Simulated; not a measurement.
# As₂H₂ (triplet): one geometry, many settings at a displaced geometry (v2)

Aim: run As₂H₂ (triplet) at one geometry under a spread of methods and options, and see what each costs and gives.

The runs use an electronic-structure code, Gaussian basis; the settings change from run to run.

20 further runs of the same task are left out: 6 that didn't finish, 14 set aside as unsound or not needed. Runs told in other sessions of the task aren't counted.

## (1) The system

The geometry is a PBE0/def2-TZVP stationary point (not a proven minimum) with its atoms shifted at random (size 0.100 Å). No spin-orbit coupling is included. The filled d shell of As may be among the frozen orbitals whatever the setting's name suggests.

4 atoms, charge 0, spin multiplicity 3.

Atoms are counted from 1 here; the program's logs count them from 0.

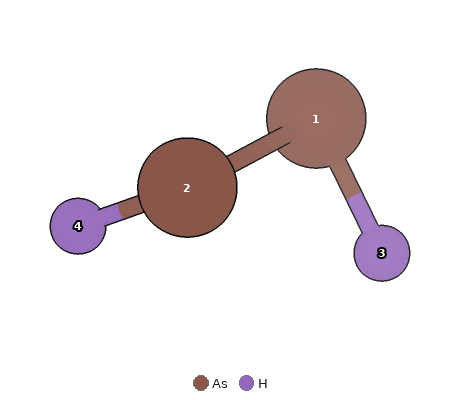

The geometry (arsenic brown, hydrogen purple); atoms are numbered from 1 in the order of the file.

## (2) HF (ROHF)/cc-pVDZ

Input file in.yaml:

```yaml
crystal:
  periodic: [false, false, false]
  atoms:
    - {symbol: As, position_ang: [0.096241, -0.037904, 1.199040]}
    - {symbol: As, position_ang: [-0.068630, 0.039387, -1.199218]}
    - {symbol: H, position_ang: [-1.067673, 1.021950, 1.303166]}
    - {symbol: H, position_ang: [-0.984631, -1.132144, -1.289898]}
basis:
  gaussian: {orbitals: cc-pVDZ}
magnetization: {spin_polarized: false, initial_magnetization: 2}
hamiltonian: {xc: hf, pseudopotentials: {relativity: scalar}}
output: {forces: true, orbitals: {seedname: orbitals}}
```

Started as:

```
$ dft run in.yaml --threads 1 --pin off --events-out ev --progress --plain --max-ram 2393MiB
```

Log:

```text
Functional definition: HF
  name "HF"
  cite "Fock, Z. Phys. 61, 126 (1930) doi:10.1007/BF01340294"
  parent pbe
  exchange = exact_x
  correlation = 0
747 factors; integrals over basis functions are off by at most 1.1e-3 eV
mean field evaluation 1: about -122676.0079 eV, gradient 8.3e0 eV
mean field evaluation 2: about -122676.0095 eV, gradient 8.3e0 eV
mean field evaluation 4: about -122676.7454 eV, gradient 7.7e-1 eV
mean field evaluation 8: about -122676.7516 eV, gradient 1.3e-3 eV
mean field -122676.75155492 eV, -4508.2874663546 hartree, gradient 1.7e-5 eV, S^2 2.000000; 0 other end points of the search recorded, 0 dependent functions left out
the calculation of the forces begins
reference -122676.75155492 eV, -4508.2874663546 hartree; 35, 33 occupied and 29, 31 virtual orbitals, 747 factors
Total energy: -122676.75155492 eV, -4508.2874663546 hartree
Relativity: scalar
Atom 0 at     0.096241    -0.037904     1.199040 Å, force    -0.852099     0.822089     0.258873 eV/Å
Atom 1 at    -0.068630     0.039387    -1.199218 Å, force     0.392145     0.282155    -0.359949 eV/Å
Atom 2 at    -1.067673     1.021950     1.303166 Å, force     0.780628    -0.740924     0.134104 eV/Å
Atom 3 at    -0.984631    -1.132144    -1.289898 Å, force    -0.320674    -0.363320    -0.033027 eV/Å
Dipole moment:    -0.088762    -0.039891     0.007772 e Å
```

Wall time 2.1 s (1 thread of Intel Xeon Platinum 8488C, shared host).

## (3) BCCD(T)/cc-pVDZ

in.yaml, as its differences from that of step 2:

```diff
@@ -10,3 +10,4 @@
 magnetization: {spin_polarized: false, initial_magnetization: 2}
-hamiltonian: {xc: hf, pseudopotentials: {relativity: scalar}}
-output: {forces: true, orbitals: {seedname: orbitals}}
+hamiltonian: {xc: {name: PBE0}}
+correlation: {method: bccd_t, electrons: outside_noble_gas}
+scf: {lower_state_search: off}
```

Launched as before.

Log:

```text
Functional definition: PBE0
  name "PBE0"
  cite "Adamo & Barone, J. Chem. Phys. 110, 6158 (1999) doi:10.1063/1.478522"
  cite "Perdew, Burke & Ernzerhof, Phys. Rev. Lett. 77, 3865 (1996) doi:10.1103/PhysRevLett.77.3865"
  parent pbe
  parameter a = 0.25
  parameter kappa = 0.804
  parameter beta = 0.06672455060314922
  exchange = (1 - a)*pbe_x(kappa = kappa, mu = beta*pi^2/3) + a*exact_x
  correlation = pbe_c(beta = beta)
these checks for a lower state are left out or cut short: stability, starts, cluster_reference, orbital_swaps, neighbouring_geometries, increment
746 factors; integrals over basis functions are off by at most 1.0e-3 eV
mean field evaluation 1: about -121697.4296 eV, gradient 4.7e0 eV
mean field evaluation 2: about -121697.4523 eV, gradient 4.6e0 eV
mean field evaluation 4: about -121697.5637 eV, gradient 1.1e0 eV
mean field evaluation 8: about -121697.5688 eV, gradient 2.0e-2 eV
mean field evaluation 16: about -121697.5688 eV, gradient 1.3e-5 eV
mean field -121697.56882813 eV, -4472.3031648587 hartree, gradient 6.3e-6 eV, S^2 2.000000; 0 other end points of the search recorded, 0 dependent functions left out
28 core orbitals not correlated: weight in the atoms' cores, before any rotation towards them, 1.000 or more for the frozen orbitals, at most 0.000 for the correlated occupied ones
reference -121620.25608145 eV, -4469.4619738229 hartree; 7, 5 occupied and 29, 31 virtual orbitals, 746 factors
second order -5.20035261 eV of doubles, -0.29229282 eV of singles
cycle   1  -6.04409132 eV  change   -5.5e-1 eV  update   6.6e-2
cycle   2  -6.23116137 eV  change   -1.9e-1 eV  update   2.2e-2
cycle   3  -6.28093274 eV  change   -5.0e-2 eV  update   8.7e-3
cycle   4  -6.28292293 eV  change   -2.0e-3 eV  update   3.4e-3
cycle   5  -6.28336382 eV  change   -4.4e-4 eV  update   1.5e-3
cycle   6  -6.28332857 eV  change    3.5e-5 eV  update   6.3e-4
cycle   7  -6.28342161 eV  change   -9.3e-5 eV  update   2.8e-4
cycle   8  -6.28345420 eV  change   -3.3e-5 eV  update   1.5e-4
cycle   9  -6.28343044 eV  change    2.4e-5 eV  update   8.9e-5
cycle  10  -6.28343004 eV  change    4.1e-7 eV  update   4.1e-5
cycle  11  -6.28343695 eV  change   -6.9e-6 eV  update   1.8e-5
cycle  12  -6.28343424 eV  change    2.7e-6 eV  update   7.2e-6
perturbative correction -0.18511750 eV, -0.0068029425 hartree
Total energy: -121626.72463319 eV, -4469.6996887147 hartree
Checks for a lower state left out: stability, starts, cluster_reference, orbital_swaps, neighbouring_geometries, increment
```

Run time: 2.9 s. Hardware: 1 thread of Intel Xeon Platinum 8488C, shared host.

From the report: correlation -6.4686 eV; largest double amplitude 0.07.

## (4) BCCD(T) on UHF/cc-pVDZ

in.yaml, as its differences from that of step 3:

```diff
@@ -9,5 +9,4 @@
   gaussian: {orbitals: cc-pVDZ}
-magnetization: {spin_polarized: false, initial_magnetization: 2}
-hamiltonian: {xc: {name: PBE0}}
+magnetization: {spin_polarized: true, initial_magnetization: 2}
 correlation: {method: bccd_t, electrons: outside_noble_gas}
-scf: {lower_state_search: off}
+scf: {omitted_lower_state_checks: [cluster_reference]}
```

The command is unchanged.

Log:

```text
Functional definition: HF
  name "HF"
  cite "Fock, Z. Phys. 61, 126 (1930) doi:10.1007/BF01340294"
  parent pbe
  exchange = exact_x
  correlation = 0
these checks for a lower state are left out or cut short: cluster_reference
746 factors; integrals over basis functions are off by at most 1.0e-3 eV
mean field evaluation 1: about -121619.9914 eV, gradient 7.3e0 eV
mean field evaluation 2: about -121619.9936 eV, gradient 7.3e0 eV
mean field evaluation 4: about -121620.8865 eV, gradient 9.7e-1 eV
mean field evaluation 8: about -121620.9155 eV, gradient 2.0e-3 eV
mean field -121620.91545909 eV, -4469.4862055044 hartree, gradient 6.6e-6 eV, S^2 2.021063; 0 other end points of the search recorded, 0 dependent functions left out
28 core orbitals not correlated: weight in the atoms' cores, before any rotation towards them, 1.000 or more for the frozen orbitals, at most 0.000 for the correlated occupied ones
reference -121620.91545909 eV, -4469.4862055044 hartree; 7, 5 occupied and 29, 31 virtual orbitals, 746 factors
second order -4.85361185 eV of doubles, -0.00000000 eV of singles
cycle   1  -5.57947420 eV  change   -7.3e-1 eV  update   7.3e-2
cycle   2  -5.84351977 eV  change   -2.6e-1 eV  update   2.9e-2
cycle   3  -5.86420583 eV  change   -2.1e-2 eV  update   1.2e-2
cycle   4  -5.85860696 eV  change    5.6e-3 eV  update   5.6e-3
cycle   5  -5.85754564 eV  change    1.1e-3 eV  update   3.0e-3
cycle   6  -5.85686159 eV  change    6.8e-4 eV  update   1.4e-3
cycle   7  -5.85727484 eV  change   -4.1e-4 eV  update   7.2e-4
cycle   8  -5.85728448 eV  change   -9.6e-6 eV  update   3.4e-4
cycle   9  -5.85715154 eV  change    1.3e-4 eV  update   1.4e-4
cycle  10  -5.85718220 eV  change   -3.1e-5 eV  update   5.7e-5
cycle  11  -5.85717731 eV  change    4.9e-6 eV  update   2.5e-5
cycle  12  -5.85717803 eV  change   -7.2e-7 eV  update   9.3e-6
perturbative correction -0.18527459 eV, -0.0068087157 hartree
Total energy: -121626.95791172 eV, -4469.7082615427 hartree
Checks for a lower state left out: cluster_reference
```

Wall time 2.9 s (1 thread of Intel Xeon Platinum 8488C, shared host).

From the report: ⟨S²⟩ of the determinant 2.021 (pure triplet: 2.00); correlation -6.0425 eV; largest double amplitude 0.07.

## (5) MP2 on UHF/cc-pVDZ

in.yaml, as its differences from that of step 4:

```diff
@@ -10,3 +10,2 @@
 magnetization: {spin_polarized: true, initial_magnetization: 2}
-correlation: {method: bccd_t, electrons: outside_noble_gas}
-scf: {omitted_lower_state_checks: [cluster_reference]}
+correlation: {method: mp2, electrons: outside_noble_gas}
```

Same command.

Log:

```text
Functional definition: HF
  name "HF"
  cite "Fock, Z. Phys. 61, 126 (1930) doi:10.1007/BF01340294"
  parent pbe
  exchange = exact_x
  correlation = 0
746 factors; integrals over basis functions are off by at most 1.0e-3 eV
mean field evaluation 1: about -121619.9914 eV, gradient 7.3e0 eV
mean field evaluation 2: about -121619.9936 eV, gradient 7.3e0 eV
mean field evaluation 4: about -121620.8865 eV, gradient 9.7e-1 eV
mean field evaluation 8: about -121620.9155 eV, gradient 2.0e-3 eV
mean field -121620.91545909 eV, -4469.4862055044 hartree, gradient 6.6e-6 eV, S^2 2.021063; 0 other end points of the search recorded, 0 dependent functions left out
28 core orbitals not correlated: weight in the atoms' cores, before any rotation towards them, 1.000 or more for the frozen orbitals, at most 0.000 for the correlated occupied ones
reference -121620.91545909 eV, -4469.4862055044 hartree; 7, 5 occupied and 29, 31 virtual orbitals, 746 factors
second order -4.85361185 eV of doubles, -0.00000000 eV of singles
Total energy: -121625.76907095 eV, -4469.6645724501 hartree
```

Wall time 1.9 s (1 thread of Intel Xeon Platinum 8488C, shared host).

From the report: ⟨S²⟩ of the determinant 2.021 (pure triplet: 2.00).

## (6) CCSD(T)/cc-pVDZ

in.yaml, as its differences from that of step 5:

```diff
@@ -10,2 +10,5 @@
 magnetization: {spin_polarized: true, initial_magnetization: 2}
-correlation: {method: mp2, electrons: outside_noble_gas}
+hamiltonian: {xc: {name: B3LYP}}
+correlation: {method: ccsd_t, electrons: outside_noble_gas, diis_vectors: 1}
+scf: {lower_state_search: light}
+output: {forces: true}
```

Same command.

Log:

```text
Functional definition: B3LYP
  name "B3LYP"
  cite "Stephens, Devlin, Chabalowski & Frisch, J. Phys. Chem. 98, 11623 (1994) doi:10.1021/j100096a001"
  cite "Becke, Phys. Rev. A 38, 3098 (1988) doi:10.1103/PhysRevA.38.3098"
  cite "Lee, Yang & Parr, Phys. Rev. B 37, 785 (1988) doi:10.1103/PhysRevB.37.785"
  cite "Vosko, Wilk & Nusair, Can. J. Phys. 58, 1200 (1980) doi:10.1139/p80-159"
  parameter a0 = 0.2
  parameter ax = 0.72
  parameter ac = 0.81
  exchange = (1 - a0 - ax)*slater_x + ax*b88_x + a0*exact_x
  correlation = (1 - ac)*vwn_rpa_c + ac*lyp_c
746 factors; integrals over basis functions are off by at most 1.0e-3 eV
mean field evaluation 1: about -121714.5024 eV, gradient 4.9e0 eV
mean field evaluation 2: about -121714.5215 eV, gradient 4.9e0 eV
mean field evaluation 4: about -121714.7253 eV, gradient 1.0e0 eV
mean field evaluation 8: about -121714.7345 eV, gradient 3.7e-2 eV
mean field evaluation 16: about -121714.7345 eV, gradient 2.3e-5 eV
mean field -121714.73451421 eV, -4472.9339921870 hartree, gradient 2.2e-6 eV, S^2 2.004001; 0 other end points of the search recorded, 0 dependent functions left out
28 core orbitals not correlated: weight in the atoms' cores, before any rotation towards them, 1.000 or more for the frozen orbitals, at most 0.000 for the correlated occupied ones
reference -121620.25164089 eV, -4469.4618106353 hartree; 7, 5 occupied and 29, 31 virtual orbitals, 746 factors
second order -5.18624264 eV of doubles, -0.26641686 eV of singles
cycle   1  -5.97247920 eV  change   -5.2e-1 eV  update   6.6e-2
cycle   2  -6.16738190 eV  change   -1.9e-1 eV  update   2.3e-2
cycle   3  -6.19924765 eV  change   -3.2e-2 eV  update   9.0e-3
cycle   4  -6.21395684 eV  change   -1.5e-2 eV  update   4.4e-3
cycle   5  -6.21558329 eV  change   -1.6e-3 eV  update   2.2e-3
cycle   6  -6.21814595 eV  change   -2.6e-3 eV  update   1.3e-3
cycle   7  -6.21801834 eV  change    1.3e-4 eV  update   6.8e-4
cycle   8  -6.21852655 eV  change   -5.1e-4 eV  update   4.1e-4
cycle   9  -6.21838386 eV  change    1.4e-4 eV  update   2.1e-4
cycle  10  -6.21852125 eV  change   -1.4e-4 eV  update   1.5e-4
cycle  11  -6.21847169 eV  change    5.0e-5 eV  update   8.5e-5
cycle  12  -6.21852698 eV  change   -5.5e-5 eV  update   5.8e-5
cycle  13  -6.21850383 eV  change    2.3e-5 eV  update   3.0e-5
cycle  14  -6.21852119 eV  change   -1.7e-5 eV  update   2.0e-5
cycle  15  -6.21851168 eV  change    9.5e-6 eV  update   1.1e-5
cycle  16  -6.21851746 eV  change   -5.8e-6 eV  update   7.3e-6
cycle  17  -6.21851368 eV  change    3.8e-6 eV  update   3.8e-6
cycle  18  -6.21851559 eV  change   -1.9e-6 eV  update   2.4e-6
cycle  19  -6.21851450 eV  change    1.1e-6 eV  update   1.4e-6
perturbative correction -0.19456049 eV, -0.0071499661 hartree
the calculation of the forces begins
Total energy: -121626.66471588 eV, -4469.6974867941 hartree
Atom 0 at     0.096241    -0.037904     1.199040 Å, force    -0.464367     0.448934     0.557737 eV/Å
Atom 1 at    -0.068630     0.039387    -1.199218 Å, force     0.612737     0.682441    -0.621063 eV/Å
Atom 2 at    -1.067673     1.021950     1.303166 Å, force     0.434605    -0.427889     0.086813 eV/Å
Atom 3 at    -0.984631    -1.132144    -1.289898 Å, force    -0.582974    -0.703486    -0.023487 eV/Å
Dipole moment:    -0.088878    -0.035664     0.008723 e Å
```

Wall time 9.5 s (1 thread of Intel Xeon Platinum 8488C, shared host); peak memory 0.25 GiB.

From the report: ⟨S²⟩ of the determinant 2.004 (pure triplet: 2.00); correlation -6.4131 eV; T1 0.017; largest double amplitude 0.07. The orbitals are Kohn-Sham ones, so correlation energy and T1 don't compare with those on Hartree-Fock orbitals.

## (7) CISD/aug-cc-pVDZ

Input file in.yaml:

```yaml
crystal:
  periodic: [false, false, false]
  atoms:
    - {symbol: As, position_ang: [0.096241, -0.037904, 1.199040]}
    - {symbol: As, position_ang: [-0.068630, 0.039387, -1.199218]}
    - {symbol: H, position_ang: [-1.067673, 1.021950, 1.303166]}
    - {symbol: H, position_ang: [-0.984631, -1.132144, -1.289898]}
basis:
  gaussian: {orbitals: aug-cc-pVDZ}
magnetization: {spin_polarized: false, initial_magnetization: 2}
correlation: {active_space: {ras: {orbitals: [5, 2, 55], electrons: 12, max_holes: 2, max_particles: 2}, fixed_orbitals: true}}
```

The command is unchanged.

Log:

```text
Functional definition: HF
  name "HF"
  cite "Fock, Z. Phys. 61, 126 (1930) doi:10.1007/BF01340294"
  parent pbe
  exchange = exact_x
  correlation = 0
1018 factors; integrals over basis functions are off by at most 1.0e-3 eV
mean field evaluation 1: about -121619.9274 eV, gradient 8.1e0 eV
mean field evaluation 2: about -121619.9273 eV, gradient 8.1e0 eV
mean field evaluation 4: about -121620.8175 eV, gradient 8.6e-1 eV
mean field evaluation 8: about -121620.8273 eV, gradient 2.6e-3 eV
mean field -121620.82729384 eV, -4469.4829654910 hartree, gradient 2.4e-6 eV, S^2 2.000000; 0 other end points of the search recorded, 0 dependent functions left out
reference -121620.82729384 eV, -4469.4829654910 hartree; 35, 33 occupied and 55, 57 virtual orbitals, 1018 factors
state -121626.62544135 eV, -4469.6960434821 hartree
Total energy: -121626.62544135 eV, -4469.6960434821 hartree
```

Run time: 15 s. Hardware: 1 thread of Intel Xeon Platinum 8488C, shared host; peak memory 0.32 GiB.

From the report: 659,994 determinants.

## (8) The runs in one table

Where basis and cores are those of an earlier UCCSDT(Q)/cc-pVDZ run (-121626.9993 eV), and the records show the same count of frozen orbitals and kind of state, the miss against it is given; a blank cell means that this couldn't be shown.

```
                              level         correlated  functions   energy (eV)  from UCCSDT(Q) (meV)   time
 HF (ROHF)/cc-pVDZ (relativity set)                            64  -122676.7516                        2.1 s
 BCCD(T)/cc-pVDZ (on PBE0 orbitals)  outside noble gas         64  -121626.7246                 274.6  2.9 s
             BCCD(T) on UHF/cc-pVDZ  outside noble gas         64  -121626.9579                  41.4  2.9 s
                 MP2 on UHF/cc-pVDZ  outside noble gas         64  -121625.7691                1230.2  1.9 s
CCSD(T)/cc-pVDZ (on B3LYP orbitals)  outside noble gas         64  -121626.6647                 334.6  9.5 s
                   CISD/aug-cc-pVDZ  outside noble gas         90  -121626.6254                         15 s
```

## (9) Summary of results

| quantity | value |
| --- | --- |
| runs | 6 |
| quickest | MP2 on UHF/cc-pVDZ, 1.9 s |
| slowest | CISD/aug-cc-pVDZ, 15 s |

Total energies in different bases, with other cores or another treatment of relativity can't be set against each other. «valence» and «outside noble gas» are the program's key words; the logs give how many orbitals each freezes, and for Ga to Kr the 3d shell needn't follow the word's plain sense. CISD/aug-cc-pVDZ took 8 times as long as MP2 on UHF/cc-pVDZ; the jobs differ in more than the method. Among the correlated runs with a miss given, it spans +41 to +1230 meV. Cores frozen from Kohn-Sham orbitals shift the total energy.
